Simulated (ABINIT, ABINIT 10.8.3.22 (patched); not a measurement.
**A GW run on CsI (Fm-3m) in ABINIT, with inputs changed**

Aim: change inputs of a GW run on CsI (Fm-3m) and see what moves.

Program: ABINIT 10.8.3.22 (patched build). Level of theory: LDA and many-body steps on it, plane waves. Results are calculated unless marked as measured.

## (1) Set-up

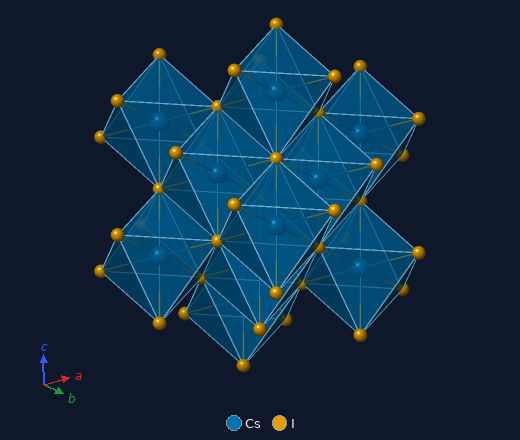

The cell as given, from a free direction (caesium blue, iodine orange). This picture shows the conventional cell, with its axes. Some periodic images of atoms are drawn too.

The cell and positions are those that the Materials Project relaxed with its own functionals (PBE, PBE+U or r2SCAN), kept fixed. This is not the form that CsI usually takes at ambient conditions. Spin-orbit coupling is left out unless a step names it.

## (2) Screening, 2×2×2 mesh, 97 bands, screening to 122.5 eV

This step: ABINIT 10.8.3.22 (patched build); RPA screening on LDA, plane waves, norm-conserving pseudopotentials.

The RPA dielectric matrix is built and inverted for each q.

run.abi reads:

```
acell 3*1.0 Angstrom
rprim 
  -0.000000000000 3.905081252000 3.905081252000
  3.905081252000 0.000000000000 3.905081252000
  3.905081252000 3.905081252000 0.000000000000
ntypat 2
znucl 55 53
natom 2
typat 1 2
xred 
  0.000000000000 0.000000000000 0.000000000000
  0.500000000000 0.500000000000 0.500000000000
pp_dirpath "pseudos"
pseudos "Cs.upf, I.upf"
ecut 31
ngkpt 2 2 2
nshiftk 1
shiftk 0 0 0
kptopt 1
chksymbreak 0
istwfk *1
occopt 1
irdwfk 1
optdriver 3
nband 97
ecuteps 4.5
inclvkb 2
awtr 1
symchi 1
indata_prefix "in"
outdata_prefix "out"
tmpdata_prefix "tmp"
```

Run with:

```
$ abinit run.abi > log
```

Output:

```text
.Version 10.8.3.22 of ABINIT. v10.8.2 released Aug 2026.

 Symmetries : space group Fm -3 m (#225); Bravais cF (face-center cubic)
[... echo of the input left out ...]
== DATASET  1 ==================================================================
-   mpi_nproc: 1, omp_nthreads: -1 (-1 if OMP is not activated)

--- !DatasetInfo
iteration_state: {dtset: 1, }
dimensions: {natom: 2, nkpt: 3, mband: 97, nsppol: 1, nspinor: 1, nspden: 1, mpw: 6710, }
cutoff_energies: {ecut:  31.0, pawecutdg:  -1.0, }
electrons: {nelect:   1.60000000E+01, charge:   0.00000000E+00, occopt:   1.00000000E+00, tsmear:   1.00000000E-02, }

 SCREENING: Calculation of the susceptibility and dielectric matrices

 Based on a program developped by R.W. Godby, V. Olevano, G. Onida, and L. Reining.
 Incorporated in ABINIT by V. Olevano, G.-M. Rignanese, and M. Torrent.
.Using double precision arithmetic ; gwpc =  8

[... cell and pseudopotentials left out ...]
--------------------------------------------------------------------------------

 ==== K-mesh for the wavefunctions ====
 Number of points in the irreducible wedge :     3
[... list of points left out ...]
 Together with 48 symmetry operations and time-reversal symmetry
 yields     8 points in the full Brillouin Zone.

 ==== Q-mesh for the screening function ====
 Number of points in the irreducible wedge :     3
[... list of points left out ...]
 Together with 48 symmetry operations and time-reversal symmetry
 yields     8 points in the full Brillouin Zone.

 setmesh: FFT mesh size selected  =    36x   36x   36
          total number of points  =        46656

 vcoul_init : cutoff-mode = AUXILIARY_FUNCTION
 q-points for optical limit:   1
     1)      0.000010    0.000020    0.000030

- screening: taking advantage of time-reversal symmetry
- Maximum band index for partially occupied states nbvw = 8
- Remaining bands to be divided among processors   nbcw = 89
- Number of bands treated by each node ~89

 Number of electrons calculated from density =   16.0000; Expected =   16.0000
 average of density, n =  0.019907
 r_s =    2.2889
 omega_plasma =   13.6100 [eV]

 calculating chi0 at frequencies [eV] :
  1    0.000000E+00    0.000000E+00
  2    0.000000E+00    1.360997E+01

--------------------------------------------------------------------------------
  q-point number  1        q = ( 0.000000, 0.000000, 0.000000) [r.l.u.]
--------------------------------------------------------------------------------
[... chi0 elements left out ...]
 For q-point:  0.000010 0.000020 0.000030
  dielectric constant =   2.9492
  dielectric constant without local fields =   3.6072

  Average fulfillment of the sum rule on Im[epsilon] for q-point    1 :     83.32  [%]
[... wings left out ...]
  q-point number  2        q = ( 0.500000, 0.000000, 0.000000) [r.l.u.]
--------------------------------------------------------------------------------
[... chi0 elements left out ...]
  Average fulfillment of the sum rule on Im[epsilon] for q-point    2 :     92.37  [%]

 [... 1 further q-points ...]
```

Elapsed: 12 s, on 1 MPI rank of Arm Neoverse V2, shared host; peak memory 0.35 GiB.

Numbers from this step:

```yaml
eps_infinity_with_local_fields_on_this_mesh_along_the_program_s_q_direction: 2.949
the_same_without_local_fields: 3.607
plasma_frequency: 13.61 eV
plane_waves_in_the_screening_matrix: 339
```

Local fields lower ε∞ by 18 %. On a Γ-centred mesh this coarse the value itself is usually too large, while a short band sum pulls it down.

## (3) Base

The self-energy is evaluated for the states that the input lists, and the levels follow from it, in one-shot runs by the linearised quasiparticle equation.

This step: G0W0 on LDA, plane waves, norm-conserving pseudopotentials.

Changes to run.abi since step 2:

```diff
@@ -23,8 +23,15 @@
 irdwfk 1
-optdriver 3
+optdriver 4
 nband 97
+gwcalctyp 0
+ecutsigx 31
+symsigma 1
+nkptgw 1
+kptgw 
+  0.0000000000 0.0000000000 0.0000000000
+bdgw 
+  6 12
 ecuteps 4.5
-inclvkb 2
-awtr 1
-symchi 1
+irdscr 1
+ppmodel 1
 indata_prefix "in"
```

Run with:

```
$ abinit run.abi > log
```

Output:

```text
.Version 10.8.3.22 of ABINIT. v10.8.2 released Aug 2026.

 Symmetries : space group Fm -3 m (#225); Bravais cF (face-center cubic)
[... echo of the input left out ...]
== DATASET  1 ==================================================================
-   mpi_nproc: 1, omp_nthreads: -1 (-1 if OMP is not activated)

--- !DatasetInfo
iteration_state: {dtset: 1, }
dimensions: {natom: 2, nkpt: 3, mband: 97, nsppol: 1, nspinor: 1, nspden: 1, mpw: 6710, }
cutoff_energies: {ecut:  31.0, pawecutdg:  -1.0, }
electrons: {nelect:   1.60000000E+01, charge:   0.00000000E+00, occopt:   1.00000000E+00, tsmear:   1.00000000E-02, }

 SIGMA: Calculation of the GW corrections

 Based on a program developped by R.W. Godby, V. Olevano, G. Onida, and L. Reining.
 Incorporated in ABINIT by V. Olevano, G.-M. Rignanese, and M. Torrent.
.Using double precision arithmetic ; gwpc =  8

[... cell and pseudopotentials left out ...]
--------------------------------------------------------------------------------

 ==== K-mesh for the wavefunctions ====
 Number of points in the irreducible wedge :     3
[... list of points left out ...]
 Together with 48 symmetry operations and time-reversal symmetry
 yields     8 points in the full Brillouin Zone.

 ==== Q-mesh for screening function ====
 Number of points in the irreducible wedge :     3
[... list of points left out ...]
 Together with 48 symmetry operations and time-reversal symmetry
 yields     8 points in the full Brillouin Zone.

 vcoul_init : cutoff-mode = AUXILIARY_FUNCTION
 q-points for optical limit:   1
     1)      0.000010    0.000020    0.000030
 setmesh: FFT mesh size selected  =    54x   54x   54
          total number of points  =       157464

 Number of electrons calculated from density =   16.0000; Expected =   16.0000
 average of density, n =  0.019907
 r_s =    2.2889
 omega_plasma =   13.6100 [eV]

 === KS Band Gaps ===
  >>>> For spin  1
   Minimum direct gap =   3.5372 [eV], located at k-point      :   0.0000  0.0000  0.0000
   Fundamental gap    =   3.5372 [eV], Top of valence bands at :   0.0000  0.0000  0.0000
                                       Bottom of conduction at :   0.0000  0.0000  0.0000
 SIGMA fundamental parameters:
 PLASMON POLE MODEL  1
 number of plane-waves for SigmaX                 6615
 number of plane-waves for SigmaC and W            339
 number of plane-waves for wavefunctions          6615
 number of bands                                    97
 number of independent spin polarizations            1
 number of spinorial components                      1
 number of k-points in IBZ                           3
 number of q-points in IBZ                           3
 number of symmetry operations                      48
 number of k-points in BZ                            8
 number of q-points in BZ                            8
 number of frequencies for dSigma/dE                 9
 frequency step for dSigma/dE [eV]                0.25
 number of omega for Sigma on real axis              0
 max omega for Sigma on real axis  [eV]           0.00
 zcut for avoiding poles [eV]                     0.10

 EPSILON^-1 parameters (SCR file):
 dimension of the eps^-1 matrix on file            339
 dimension of the eps^-1 matrix used               339
 number of plane-waves for wavefunctions          6615
 number of bands                                    97
 number of q-points in IBZ                           3
 number of frequencies                               2
 number of real frequencies                          1
 number of imag frequencies                          1

 matrix elements of self-energy operator (all in [eV])

 Perturbative Calculation

--- !SelfEnergy_ee
iteration_state: {dtset: 1, }
kpoint     : [   0.000,    0.000,    0.000, ]
spin       : 1
KS_gap     :    3.537
QP_gap     :    5.552
Delta_QP_KS:    2.015
data: !SigmaeeData |
     Band     E0 <VxcDFT>   SigX SigC(E0)      Z dSigC/dE  Sig(E)    E-E0       E
        6  -0.479 -10.842 -13.610   1.564   0.803  -0.246 -11.808  -0.966  -1.445
        7  -0.479 -10.842 -13.610   1.564   0.803  -0.246 -11.808  -0.966  -1.445
        8  -0.479 -10.842 -13.610   1.564   0.803  -0.246 -11.808  -0.966  -1.445
        9   3.058  -6.103  -2.244  -2.627   0.851  -0.174  -5.054   1.049   4.107
       10   5.013  -6.962  -2.832  -2.681   0.844  -0.184  -5.738   1.223   6.237
       11   5.013  -6.962  -2.832  -2.681   0.844  -0.184  -5.738   1.223   6.237
       12   5.013  -6.962  -2.832  -2.681   0.844  -0.184  -5.738   1.223   6.237

== END DATASET(S) ==============================================================
================================================================================

 -outvars: echo values of variables after computation  --------
           etotal      0.0000000000E+00
            nband          97
             nkpt           3
          spgroup         225
 [... the other variables as echoed above ...]

 Calculation completed.
```

Wall time 12 s (1 MPI rank); peak memory 0.36 GiB.

This step gave:

- G0W0 gap on the points computed: 5.552 eV
- starting gap on the mesh: 3.537 eV
- k of the valence top: 0, 0, 0
- k of the conduction bottom: 0, 0, 0
- Z at the valence top: 0.803
- Z at the conduction bottom: 0.851
- least direct G0W0 gap on the computed points: 5.552 eV

The gap on the mesh goes from 3.54 eV to 5.55 eV, a correction of +2.01 eV.

## (4) Coulomb singularity

Changes to run.abi since step 3:

```diff
@@ -36,2 +36,3 @@
 ppmodel 1
+gw_icutcoul 3
 indata_prefix "in"
```

Run with:

```
$ abinit run.abi > log
```

Output:

```text
.Version 10.8.3.22 of ABINIT. v10.8.2 released Aug 2026.

 Symmetries : space group Fm -3 m (#225); Bravais cF (face-center cubic)
[... echo of the input left out ...]
== DATASET  1 ==================================================================
-   mpi_nproc: 1, omp_nthreads: -1 (-1 if OMP is not activated)

--- !DatasetInfo
iteration_state: {dtset: 1, }
dimensions: {natom: 2, nkpt: 3, mband: 97, nsppol: 1, nspinor: 1, nspden: 1, mpw: 6710, }
cutoff_energies: {ecut:  31.0, pawecutdg:  -1.0, }
electrons: {nelect:   1.60000000E+01, charge:   0.00000000E+00, occopt:   1.00000000E+00, tsmear:   1.00000000E-02, }

 SIGMA: Calculation of the GW corrections

 Based on a program developped by R.W. Godby, V. Olevano, G. Onida, and L. Reining.
 Incorporated in ABINIT by V. Olevano, G.-M. Rignanese, and M. Torrent.
.Using double precision arithmetic ; gwpc =  8

[... cell and pseudopotentials left out ...]
--------------------------------------------------------------------------------

 ==== K-mesh for the wavefunctions ====
 Number of points in the irreducible wedge :     3
[... list of points left out ...]
 Together with 48 symmetry operations and time-reversal symmetry
 yields     8 points in the full Brillouin Zone.

 ==== Q-mesh for screening function ====
 Number of points in the irreducible wedge :     3
[... list of points left out ...]
 Together with 48 symmetry operations and time-reversal symmetry
 yields     8 points in the full Brillouin Zone.

 vcoul_init : cutoff-mode = CRYSTAL
 q-points for optical limit:   1
     1)      0.000010    0.000020    0.000030
 setmesh: FFT mesh size selected  =    54x   54x   54
          total number of points  =       157464

 Number of electrons calculated from density =   16.0000; Expected =   16.0000
[...]
number of q-points in BZ                            8
 number of frequencies for dSigma/dE                 9
 frequency step for dSigma/dE [eV]                0.25
 number of omega for Sigma on real axis              0
 max omega for Sigma on real axis  [eV]           0.00
 zcut for avoiding poles [eV]                     0.10

 EPSILON^-1 parameters (SCR file):
 dimension of the eps^-1 matrix on file            339
 dimension of the eps^-1 matrix used               339
 number of plane-waves for wavefunctions          6615
 number of bands                                    97
 number of q-points in IBZ                           3
 number of frequencies                               2
 number of real frequencies                          1
 number of imag frequencies                          1

 matrix elements of self-energy operator (all in [eV])

 Perturbative Calculation

--- !SelfEnergy_ee
iteration_state: {dtset: 1, }
kpoint     : [   0.000,    0.000,    0.000, ]
spin       : 1
KS_gap     :    3.537
QP_gap     :    5.535
Delta_QP_KS:    1.998
data: !SigmaeeData |
     Band     E0 <VxcDFT>   SigX SigC(E0)      Z dSigC/dE  Sig(E)    E-E0       E
        6  -0.479 -10.842 -13.531   1.538   0.804  -0.244 -11.767  -0.925  -1.404
        7  -0.479 -10.842 -13.531   1.538   0.804  -0.244 -11.767  -0.925  -1.404
        8  -0.479 -10.842 -13.531   1.538   0.804  -0.244 -11.767  -0.925  -1.404
        9   3.058  -6.103  -2.244  -2.601   0.853  -0.173  -5.030   1.073   4.131
       10   5.013  -6.962  -2.832  -2.655   0.846  -0.182  -5.714   1.247   6.261
       11   5.013  -6.962  -2.832  -2.655   0.846  -0.182  -5.714   1.247   6.261
       12   5.013  -6.962  -2.832  -2.655   0.846  -0.182  -5.714   1.247   6.261

== END DATASET(S) ==============================================================
================================================================================

 -outvars: echo values of variables after computation  --------
           etotal      0.0000000000E+00
            nband          97
             nkpt           3
          spgroup         225
 [... the other variables as echoed above ...]

 Calculation completed.
```

The job ended after 12 s (1 MPI rank; peak memory 0.36 GiB).

This step gave:

* G0W0 gap on the points computed: 5.535 eV
* starting gap on the mesh: 3.537 eV
* k of the valence top: 0, 0, 0
* k of the conduction bottom: 0, 0, 0
* Z at the valence top: 0.804
* Z at the conduction bottom: 0.853
* least direct G0W0 gap on the computed points: 5.535 eV

Against G0W0 in ABINIT (2×2×2 mesh, 97 bands, screening to 122.5 eV, Godby-Needs plasmon pole), the gap moves by −0.017 eV.

## (5) The runs together

Times are wall times on 1 MPI rank of Arm Neoverse V2, shared host, good to a factor of about two. A run's time includes the screening step that it read.

```
                run   mesh  bands  screening cutoff (eV)  DFT gap (eV)  gap on the mesh (eV)  direct (eV)  ε∞ used  time
               base  2×2×2     97                  122.5         3.537                 5.552        5.552     2.95  23 s
Coulomb singularity  2×2×2     97                  122.5         3.537                 5.535        5.535     2.95  23 s
```

## (6) Outcome

| Quantity | Value |
| --- | --- |
| base | 5.552 eV |
| Coulomb singularity | 5.535 eV |
| known limits | not at the basis limit; no spin-orbit coupling; coarse k mesh |

In words: Coulomb singularity: −0.017 eV against base (keys changed: gw_icutcoul). Bands and cutoff are finite, so the gap is not at the basis limit. The miss can reach some tenths of an eV and take either sign; the mesh is an error of its own. In the G0W0 runs levels were corrected at 1 k point alone, so a gap called «on the mesh» is the least over those, and an edge elsewhere would be missed. The 2×2×2 mesh is coarse for this cell, which bears on the long-range parts of exchange and screening. The many-body steps are scalar-relativistic: spin-orbit coupling is not in them.

[Paths, hosts, dates, memory and timing lines, banners, echoed tables and standing remarks are left out of the program output.]

[Logs are printed without paths, hosts, clocks, repeated set-up lines and the standing remarks that a program may print on its own settings, such as how far it seeks lower states.]

[Runs of the session that timed out or met a known fault of the program may be left out.]

[Hosts, paths, dates, database ids (printed as entryN), source tags and the programs' standing remarks are cut or masked in the printed files.]

[G0W0 gaps are taken among the corrected bands and points alone; a level outside them can change the order at an edge.]

[Where the unnamed code stands beside ABINIT at settings called matched, ABINIT's density can come from a denser mesh and the files from another edition; pairs whose starting gaps differed by over 0.03 eV were left out, so agreement reads better than it is.]
